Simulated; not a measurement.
## Single-point calculation, with input and output: C

System: C (4 atoms in the cell).
Method: DFT PBE, scalar-relativistic, plane waves, PAW, PAW set soft_1, no spin polarisation.

The structure derives from an entry of the Crystallography Open Database. Figures and captions count atoms from 1; the log counts them from 0 in places.

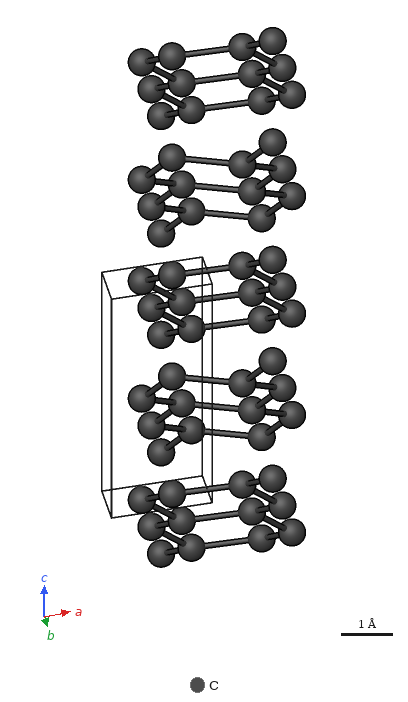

**Figure 1.** The structure as given in the input (ball-and-stick view of the cell of the calculation, repeated 2 × 3 × 2, seen at an oblique angle).

**Input file**
```yaml
crystal:
  lattice:
    - [2.4301414383, 0.0, 0.0]
    - [-1.2150707191, 2.1045642204, 0.0]
    - [0.0, 0.0, 4.4653848929]
  atoms:
    - { symbol: C, position: [0.3333333333, 0.6666666667, 0.0184761553] }
    - { symbol: C, position: [0.6666666667, 0.3333333333, 0.5184761553] }
    - { symbol: C, position: [0.3333333333, 0.6666666667, 0.4815238447] }
    - { symbol: C, position: [0.6666666667, 0.3333333333, 0.9815238447] }
basis:
  ecutwfc: 520.0
kpoints:
  mp_grid: { grid: [12, 12, 6] }
hamiltonian:
  xc: pbe
  pseudopotentials: { kind: paw, paw: { folder: soft_1 } }
scf:
  occupations: { method: gaussian, width: 0.05 }
output:
  forces: true
  stress: true
  eigenvalues: true
  write_density: true
  write_potential: true
  elf: true
  volumetric_format: npy
```

Hardware: 1 thread of Intel Xeon (Granite Rapids), 64 GiB of memory available, shared host.

Launched with:
```bash
dft run input.yaml --threads 1 --pin off --max-ram 2048MiB --backend cpu --events-out ev --progress --plain --runs-dir out
```

**Output**
```
Engine: dft, x86_64-unknown-linux-gnu
Pseudopotentials: kind: paw
Pseudopotential: C, paw, valence charge 4, recommended cutoff 420 eV (normal), [file]
Functional definition: PBE
  parameter kappa = 0.804
  parameter beta = 0.06672455060314922
  exchange = pbe_x(kappa = kappa, mu = beta*pi^2/3)
  correlation = pbe_c(beta = beta)
Crystal: 4 atoms, lattice volume = 22.838 Å³
Basis set: ecut = 520 eV, 647 PW (Γ), exchange–correlation on 40×40×72 points (8 copies of the dense FFT grid, shifted against one another)
Bands: 12, of which v1, the nominal top of the filled ones, is band 8 counted from 1 (7 counted from 0)
Symmetry: 24 space group operations
Space group: P63/mmc (ITA 194), of the structure as read, at distance tolerance 2.8e-5 Å
k-points: 76 of 864
Non-local potential: C, projectors of the file, l = 0: 2, l = 1: 2, l = 2: 1
PAW form: soft (Blöchl's): semilocal exchange-correlation on the pseudo side does not see the compensation charge
PAW one-centre angular grid: C, 110 points (default); XC on 64 Gauss nodes
Initial density: superposition of atomic densities (chi_scale 0.1, normalization cell)
Initial wavefunctions: pseudopotential atomic-orbital guess
Functional: x = pbe(κ = 0.804, μ = 0.2195149727645171), c = pbe(β = 0.06672455060314922)
SCF iter   1: F=—  HF=-1002.950114 eV  |F-HF|=—  |Δ(HF+E_count)|=         —  Δρ=1.62e-1  dr2=4.26e0  ethr=3.10e-3  ⟨swp⟩=5.1  Hψ=4863  notcnv=0
preconditioner: auto → none  [insulator: Δε(μ)=0.157 eV  Ē_g=16.909 eV  σ=0.050 eV  W_gap=0.97  n_scr=2 (ndim 8)  ℏωp=31.1 eV  f_vac=0.000  D(μ)=0.03/eV (n_scr^D=0)  ε∞_Penn≈4.4]
SCF iter   2: F=—  HF=-1001.395198 eV  |F-HF|=—  |Δ(HF+E_count)|=    1.55e0  Δρ=6.37e-2  dr2=5.86e-1  ethr=3.10e-3  ⟨swp⟩=2.1  Hψ=2397  notcnv=0
SCF iter   3: F=—  HF=-1001.209059 eV  |F-HF|=—  |Δ(HF+E_count)|=   1.86e-1  Δρ=6.13e-3  dr2=2.98e-3  ethr=3.10e-3  ⟨swp⟩=2.1  Hψ=1892  notcnv=0
SCF iter   4: F=—  HF=-1001.210396 eV  |F-HF|=—  |Δ(HF+E_count)|=   1.34e-3  Δρ=2.37e-4  dr2=4.53e-6  ethr=1.86e-5  ⟨swp⟩=2.5  Hψ=2038  notcnv=0
SCF iter   5: F=—  HF=-1001.210420 eV  |F-HF|=—  |Δ(HF+E_count)|=   2.43e-5  Δρ=4.94e-5  dr2=1.86e-7  ethr=2.83e-8  ⟨swp⟩=2.0  Hψ=1513  notcnv=0
SCF iter   6: F=-1001.210420 eV  HF=-1001.210420 eV  |F-HF|=1.24e-9  |Δ(HF+E_count)|=   3.57e-7  Δρ=3.99e-6  dr2=1.92e-9  ethr=6.25e-10  ⟨swp⟩=9.9  Hψ=6786  notcnv=0
SCF 1 converged in 6 iterations: F = -1001.210420 eV  dr2 = 1.92e-9
  greatest PAW one-centre occupation: 0.681 electrons in one spin orbital (limit 2), on the C atom at site 3 (counted from 0), in its partial waves of l = 0
SCF converged after 6 iterations
Free energy (F): -1001.210420 eV
Harris-Foulkes:  -1001.210420 eV  (|F-HF|=1.24e-9)
Internal energy: -1001.210418 eV  (E = F + TS)
E sigma→0 (E₀):  -1001.210419 eV
Entropy (-TS):   -0.000002 eV (-0.001 meV/atom)
Fermi energy:    14.415599 eV
--- Per-component energies (eV) ---
  E_band       = 60.309788
  E_kinetic    = 368.044823
  E_local      = -266.310653  (includes V_loc(G=0)·N_el)
  E_nonlocal   = 95.364888
  E_hartree    = 66.443134
  E_xc         = -192.291403
  E_vxc        = -237.473188  (∫ρ·V_xc dr)
  E_paw        = -401.115334  (= ΣΔE_a)
  E_vpaw       = -32.202123  (= ΣTr[D̂ρ^β])
  E_aug_tail   = -0.000001  (compensation charges beyond the density's cutoff)
  E_ewald      = -671.345873
  E_smearing   = -0.000002  (= −TS)
  E_closure    = -0.000000  (closes the sum)
  Σ components = -1001.210420   (vs F -1001.210420, Δ=0.00e0)
--- Forces (eV/Å), atoms counted from 1 ---
  atom   1  C      0.00000000    -0.00000000     1.84223297
  atom   2  C     -0.00000000     0.00000000     1.84223297
  atom   3  C      0.00000000    -0.00000000    -1.84223297
  atom   4  C     -0.00000000     0.00000000    -1.84223297
  max |Σ_I F_I| component: 2.22e-16 eV/Å
--- Stress (GPa, compression-positive) ---
       39.920955      -0.000000       0.000000
        0.000000      39.920955       0.000000
        0.000000       0.000000      74.265633
  P = ⅓ Tr σ = 51.3692 GPa (513.692 kbar)
--- Band table (eV; the first three rows and the last of 76) ---
  k-point 0: bands = ["-8.6316", "-4.9740", "1.1226", "9.7184", "9.7184", "10.8464", "10.8464", "12.0780", "20.0014", "20.6918", "20.6918", "22.5400"]
  k-point 1: bands = ["-8.4787", "-5.4326", "1.8853", "9.7869", "9.7869", "10.7626", "10.7626", "10.9880", "20.6366", "20.7992", "20.7992", "22.3942"]
  k-point 2: bands = ["-8.0267", "-6.3724", "3.7230", "8.6579", "9.9786", "9.9786", "10.5406", "10.5406", "21.1017", "21.1017", "21.7000", "22.0163"]
  k-point 75: bands = ["0.0086", "0.0086", "0.0691", "0.0691", "2.1992", "2.1992", "11.8557", "11.8557", "14.9780", "14.9780", "24.0370", "24.0370"]
```

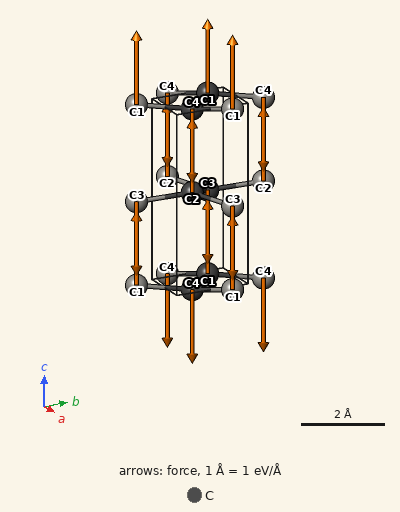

**Figure 2.** Forces on the atoms as orange arrows (ball-and-stick view of the cell of the calculation, seen slightly off an axis; neighbours outside the cell are drawn fainter; atoms are numbered from 1 in the order of the input). The largest act on all 4 C atoms (1.84 eV/Å). The geometry is not a stationary point of this energy.

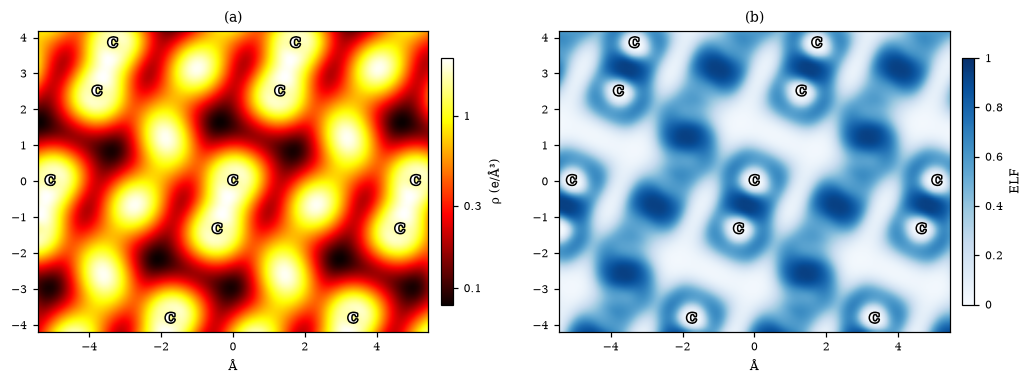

**Figure 3.** (a) valence pseudo-density; (b) electron localisation function on the (111) plane of the conventional cell. The section cuts through C sites. Away from the nuclei the density in this plane falls to 0.08 e/Å³ at its lowest. Core electrons are frozen (PAW), so the fields are smoothed inside the atomic spheres.

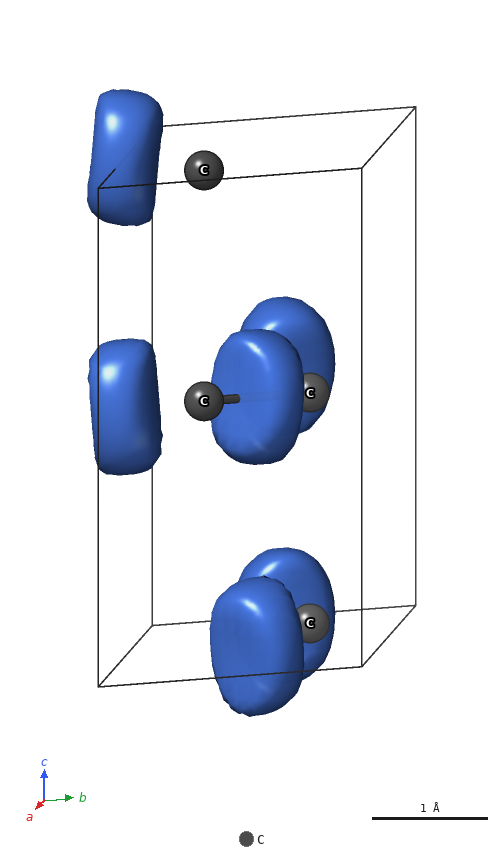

**Figure 4.** Isosurface of the ELF at 0.75 (blue), seen slightly off an axis. Core shells and regions of very low density are left out. Sticks mark near contacts. The outline is the cell set on symmetry axes.

**Summary**

| quantity | value |
| --- | --- |
| outcome | converged |
| space group (tolerance 0.01 Å) | P6₃/mmc (194) |
| electrons treated | 16 |
| free energy | −1001.2104 eV |
| Fermi energy | 14.416 eV |
| gap on the k-point mesh | 0.23 eV |
| pressure | 51.37 GPa |
| largest force (length of the vector) | 1.842 eV/Å |
| wall time | 1.1 s |
| peak memory | 0.33 GiB |
